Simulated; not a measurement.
# GaH2+ (triplet): one geometry, many settings at angle H2–Ga1–H3 = 143.1°

What do other methods and options give for GaH2+ (triplet) at this geometry, and how long do they take?

Method: the settings change from run to run; program: unnamed code, Gaussian basis.

9 further runs of the same task are left out: 6 that didn't finish, 3 set aside as unsound or not needed.

### Step 1. The system

The geometry derives from a PBE0/def2-TZVP stationary point (not a proven minimum). One angle is set to the value named; bond lengths are kept. No spin-orbit coupling is included. The filled d shell of Ga may be among the frozen orbitals whatever the setting's name suggests; the logs give the count.

3 atoms, charge 1, spin multiplicity 3.

Atoms are counted from 1 here; the program's logs count them from 0.

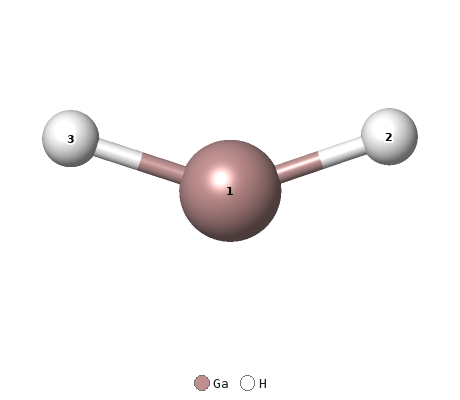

The geometry (gallium pink, hydrogen white); atoms are numbered from 1 in the order of the file.

### Step 2. MP2 on ROHF/def2-TZVP

Input file in.yaml:

```yaml
crystal:
  periodic: [false, false, false]
  atoms:
    - {symbol: Ga, position_ang: [0.000000, 0.000000, -0.015724]}
    - {symbol: H, position_ang: [0.000000, 1.677273, 0.543856]}
    - {symbol: H, position_ang: [0.000000, -1.677273, 0.543856]}
basis:
  gaussian: {orbitals: def2-TZVP}
total_charge: 1
magnetization: {spin_polarized: false, initial_magnetization: 2}
correlation: {method: mp2, electrons: outside_noble_gas}
output: {forces: true}
```

Launch:

```console
$ dft run in.yaml --threads 1 --pin off --events-out ev --progress --plain --max-ram 2393MiB
```

Output:

```text
Functional definition: HF
  name "HF"
  cite "Fock, Z. Phys. 61, 126 (1930) doi:10.1007/BF01340294"
  parent pbe
  exchange = exact_x
  correlation = 0
423 factors; integrals over basis functions are off by at most 1.1e-3 eV
mean field evaluation 1: about -52353.4530 eV, gradient 5.9e0 eV
mean field evaluation 2: about -52353.4537 eV, gradient 5.9e0 eV
mean field evaluation 4: about -52353.8196 eV, gradient 1.3e0 eV
mean field evaluation 8: about -52353.8722 eV, gradient 1.3e-1 eV
mean field evaluation 16: about -52353.7538 eV, gradient 6.5e-1 eV
mean field -52353.87268777 eV, -1923.9693345461 hartree, gradient 3.4e-6 eV, S^2 2.000000; 2 other end points of the search recorded, 0 dependent functions left out
mean field evaluation 32: about -52354.3430 eV, gradient 1.1e-3 eV
14 core orbitals not correlated: weight in the atoms' cores, before any rotation towards them, 0.998 or more for the frozen orbitals, at most 0.002 for the correlated occupied ones
reference -52353.87268777 eV, -1923.9693345461 hartree; 3, 1 occupied and 43, 45 virtual orbitals, 423 factors
second order -1.15675905 eV of doubles, -0.18281009 eV of singles
the calculation of the forces begins
Total energy: -52355.21225690 eV, -1924.0185628038 hartree
Atom 0 at     0.000000     0.000000    -0.015724 Å, force    -0.000000     0.000000    -2.208604 eV/Å
Atom 1 at     0.000000     1.677273     0.543856 Å, force     0.000000     0.596161     1.104302 eV/Å
Atom 2 at     0.000000    -1.677273     0.543856 Å, force     0.000000    -0.596161     1.104302 eV/Å
Dipole moment:     0.000000    -0.000000     0.266909 e Å
```

Wall time 5.5 s (1 thread of Intel Xeon at 2.50GHz, shared host).

### Step 3. CASSCF(2,3)/STO-3G

in.yaml: that of step 2 with these lines changed.

```diff
@@ -7,6 +7,5 @@
 basis:
-  gaussian: {orbitals: def2-TZVP}
+  gaussian: {orbitals: STO-3G}
 total_charge: 1
 magnetization: {spin_polarized: false, initial_magnetization: 2}
-correlation: {method: mp2, electrons: outside_noble_gas}
-output: {forces: true}
+correlation: {active_space: {window: {electrons: 2, orbitals: 3}}}
```

The command is unchanged.

Output:

```text
Functional definition: HF
  name "HF"
  cite "Fock, Z. Phys. 61, 126 (1930) doi:10.1007/BF01340294"
  parent pbe
  exchange = exact_x
  correlation = 0
194 factors; integrals over basis functions are off by at most 9.9e-5 eV
mean field evaluation 1: about -51747.8474 eV, gradient 2.6e1 eV
mean field evaluation 2: about -51747.8507 eV, gradient 2.6e1 eV
mean field evaluation 4: about -51749.1233 eV, gradient 1.0e1 eV
mean field evaluation 8: about -51749.1233 eV, gradient 1.0e1 eV
mean field evaluation 16: about -51751.1766 eV, gradient 1.5e0 eV
mean field evaluation 32: about -51751.0029 eV, gradient 4.9e-6 eV
mean field evaluation 64: about -51751.2259 eV, gradient 1.6e-6 eV
mean field evaluation 96: about -51751.0123 eV, gradient 1.9e-2 eV
mean field evaluation 128: about -51751.0123 eV, gradient 2.1e-6 eV
mean field evaluation 160: about -51751.2259 eV, gradient 1.6e-5 eV
mean field -51751.25586463 eV, -1901.8235747641 hartree, gradient 6.6e-6 eV, S^2 2.000000; 22 other end points of the search recorded, 0 dependent functions left out
reference -51751.25586463 eV, -1901.8235747641 hartree; 17, 15 occupied and 3, 5 virtual orbitals, 194 factors
state -51751.25586463 eV, -1901.8235747641 hartree
Total energy: -51751.25586463 eV, -1901.8235747641 hartree
```

Wall time 8.5 s (1 thread of Intel Xeon at 2.50GHz, shared host).

From the report: 9 determinants; active occupations 1.00, 1.00, 0.00. With so small a space the active step adds no correlation: the energy is the mean field's.

### Step 4. MP2 on UHF/aug-cc-pVDZ

Input file in.yaml:

```yaml
crystal:
  periodic: [false, false, false]
  atoms:
    - {symbol: Ga, position_ang: [0.000000, 0.000000, -0.015724]}
    - {symbol: H, position_ang: [0.000000, 1.677273, 0.543856]}
    - {symbol: H, position_ang: [0.000000, -1.677273, 0.543856]}
basis:
  gaussian: {orbitals: aug-cc-pVDZ, point_charges: [{charge: -0.50, position_ang: [4.423, 0.410, 0.822]}]}
total_charge: 1
magnetization: {spin_polarized: true, initial_magnetization: 2}
correlation: {method: mp2, electrons: valence}
scf: {lower_state_search: off}
```

Same command.

Output:

```text
Functional definition: HF
  name "HF"
  cite "Fock, Z. Phys. 61, 126 (1930) doi:10.1007/BF01340294"
  parent pbe
  exchange = exact_x
  correlation = 0
these checks for a lower state are left out or cut short: stability, starts, cluster_reference, orbital_swaps, neighbouring_geometries, increment
576 factors; integrals over basis functions are off by at most 4.4e-4 eV
mean field evaluation 1: about -52354.3127 eV, gradient 5.8e0 eV
mean field evaluation 2: about -52354.3136 eV, gradient 5.8e0 eV
mean field evaluation 4: about -52355.0470 eV, gradient 8.6e-1 eV
mean field evaluation 8: about -52355.0701 eV, gradient 4.2e-3 eV
mean field -52355.07007828 eV, -1924.0133378355 hartree, gradient 5.8e-6 eV, S^2 2.110685; 0 other end points of the search recorded, 0 dependent functions left out
9 core orbitals not correlated: weight in the atoms' cores, before any rotation towards them, 1.000 or more for the frozen orbitals, at most 0.000 for the correlated occupied ones
reference -52355.07007828 eV, -1924.0133378355 hartree; 8, 6 occupied and 37, 39 virtual orbitals, 576 factors
second order -1.34099572 eV of doubles, -0.00000000 eV of singles
Total energy: -52356.41107399 eV, -1924.0626185192 hartree
Checks for a lower state left out: stability, starts, cluster_reference, orbital_swaps, neighbouring_geometries, increment
```

Run time: 2.6 s. Hardware: 1 thread of Intel Xeon at 2.50GHz, shared host.

From the report: ⟨S²⟩ of the determinant 2.111 (pure triplet: 2.00).

### Step 5. BCCD on ROHF/cc-pVTZ

Input file in.yaml:

```yaml
crystal:
  periodic: [false, false, false]
  atoms:
    - {symbol: Ga, position_ang: [0.000000, 0.000000, -0.015724]}
    - {symbol: H, position_ang: [0.000000, 1.677273, 0.543856]}
    - {symbol: H, position_ang: [0.000000, -1.677273, 0.543856]}
basis:
  gaussian: {orbitals: cc-pVTZ}
total_charge: 1
magnetization: {spin_polarized: false, initial_magnetization: 2}
correlation: {method: bccd, electrons: outside_noble_gas}
accuracy: high
```

Launched as before.

Output:

```text
Functional definition: HF
  name "HF"
  cite "Fock, Z. Phys. 61, 126 (1930) doi:10.1007/BF01340294"
  parent pbe
  exchange = exact_x
  correlation = 0
1023 factors; integrals over basis functions are off by at most 4.4e-9 eV
mean field evaluation 1: about -52354.4993 eV, gradient 5.5e0 eV
mean field evaluation 2: about -52354.5051 eV, gradient 5.5e0 eV
mean field evaluation 4: about -52354.8745 eV, gradient 9.1e-1 eV
mean field evaluation 8: about -52354.9177 eV, gradient 1.1e-1 eV
mean field evaluation 16: about -52354.4992 eV, gradient 5.5e0 eV
mean field evaluation 32: about -52354.9179 eV, gradient 8.1e-8 eV
mean field evaluation 64: about -52351.3876 eV, gradient 2.5e0 eV
mean field -52354.91790537 eV, -1924.0077455843 hartree, gradient 8.1e-8 eV, S^2 2.000000; 4 other end points of the search recorded, 0 dependent functions left out
mean field evaluation 96: about -52355.3931 eV, gradient 1.3e-1 eV
determinant -52354.91790537 eV, -1924.0077455843 hartree, with singles and doubles -52356.88225455 eV, -1924.0799340853 hartree
determinant -52352.51978520 eV, -1923.9196162936 hartree, with singles and doubles -52354.86254074 eV, -1924.0057109719 hartree
determinant -52351.43904249 eV, -1923.8798997317 hartree, with singles and doubles -52353.95238743 eV, -1923.9722634546 hartree
14 core orbitals not correlated: weight in the atoms' cores, before any rotation towards them, 0.998 or more for the frozen orbitals, at most 0.002 for the correlated occupied ones
reference -52354.91790537 eV, -1924.0077455843 hartree; 3, 1 occupied and 54, 56 virtual orbitals, 1023 factors
second order -1.19450644 eV of doubles, -0.18546200 eV of singles
cycle   1  -1.90974926 eV  change   -1.1e-1 eV  update   2.7e-2
cycle   2  -1.91539759 eV  change   -5.6e-3 eV  update   1.1e-2
cycle   3  -1.91138459 eV  change    4.0e-3 eV  update   6.3e-3
cycle   4  -1.91037834 eV  change    1.0e-3 eV  update   3.0e-3
cycle   5  -1.90936317 eV  change    1.0e-3 eV  update   1.4e-3
cycle   6  -1.90955223 eV  change   -1.9e-4 eV  update   5.0e-4
cycle   7  -1.90976205 eV  change   -2.1e-4 eV  update   1.7e-4
cycle   8  -1.90988046 eV  change   -1.2e-4 eV  update   8.3e-5
cycle   9  -1.90992997 eV  change   -5.0e-5 eV  update   3.1e-5
cycle  10  -1.90994087 eV  change   -1.1e-5 eV  update   8.0e-6
cycle  11  -1.90994185 eV  change   -9.7e-7 eV  update   2.1e-6
cycle  12  -1.90994212 eV  change   -2.7e-7 eV  update   5.3e-7
cycle  13  -1.90994214 eV  change   -1.7e-8 eV  update   1.6e-7
cycle  14  -1.90994215 eV  change   -1.2e-8 eV  update   5.3e-8
cycle  15  -1.90994214 eV  change    3.7e-9 eV  update   3.6e-8
cycle  16  -1.90994220 eV  change   -5.2e-8 eV  update   8.9e-8
cycle  17  -1.90994227 eV  change   -7.1e-8 eV  update   3.6e-8
cycle  18  -1.90994229 eV  change   -1.9e-8 eV  update   1.5e-8
cycle  19  -1.90994229 eV  change   -3.2e-9 eV  update   7.7e-9
cycle  20  -1.90994229 eV  change   6.9e-10 eV  update   3.2e-9
cycle  21  -1.90994229 eV  change  -4.8e-10 eV  update   1.2e-9
cycle  22  -1.90994229 eV  change  -9.2e-12 eV  update  4.8e-10
cycle  23  -1.90994229 eV  change   8.3e-11 eV  update  2.4e-10
cycle  24  -1.90994229 eV  change   4.5e-11 eV  update  7.0e-11
Total energy: -52356.82784766 eV, -1924.0779346688 hartree
```

Wall time 24 s (1 thread of Intel Xeon at 2.50GHz, shared host); peak memory 0.36 GiB.

From the report: correlation -1.9099 eV; largest double amplitude 0.11.

### Step 6. CISD/aug-cc-pVDZ

in.yaml: that of step 5 with these lines changed.

```diff
@@ -7,6 +7,5 @@
 basis:
-  gaussian: {orbitals: cc-pVTZ}
+  gaussian: {orbitals: aug-cc-pVDZ}
 total_charge: 1
 magnetization: {spin_polarized: false, initial_magnetization: 2}
-correlation: {method: bccd, electrons: outside_noble_gas}
-accuracy: high
+correlation: {active_space: {ras: {orbitals: [6, 2, 37], electrons: 14, max_holes: 2, max_particles: 2}, fixed_orbitals: true}}
```

Same command.

Output:

```text
Functional definition: HF
  name "HF"
  cite "Fock, Z. Phys. 61, 126 (1930) doi:10.1007/BF01340294"
  parent pbe
  exchange = exact_x
  correlation = 0
576 factors; integrals over basis functions are off by at most 4.4e-4 eV
mean field evaluation 1: about -52352.5991 eV, gradient 4.8e0 eV
mean field evaluation 2: about -52352.5999 eV, gradient 4.8e0 eV
mean field evaluation 4: about -52352.9452 eV, gradient 6.8e-1 eV
mean field evaluation 8: about -52352.9818 eV, gradient 2.6e-2 eV
mean field evaluation 16: about -52352.8605 eV, gradient 6.3e-1 eV
mean field -52352.98183025 eV, -1923.9365961361 hartree, gradient 7.1e-7 eV, S^2 2.000000; 2 other end points of the search recorded, 0 dependent functions left out
reference -52352.98183025 eV, -1923.9365961361 hartree; 17, 15 occupied and 37, 39 virtual orbitals, 576 factors
state -52355.30302657 eV, -1924.0218985274 hartree
Total energy: -52355.30302657 eV, -1924.0218985274 hartree
```

It took 23 s on 1 thread of Intel Xeon at 2.50GHz, shared host.

From the report: 108,132 determinants.

(Part 1 of 2 ends here.)
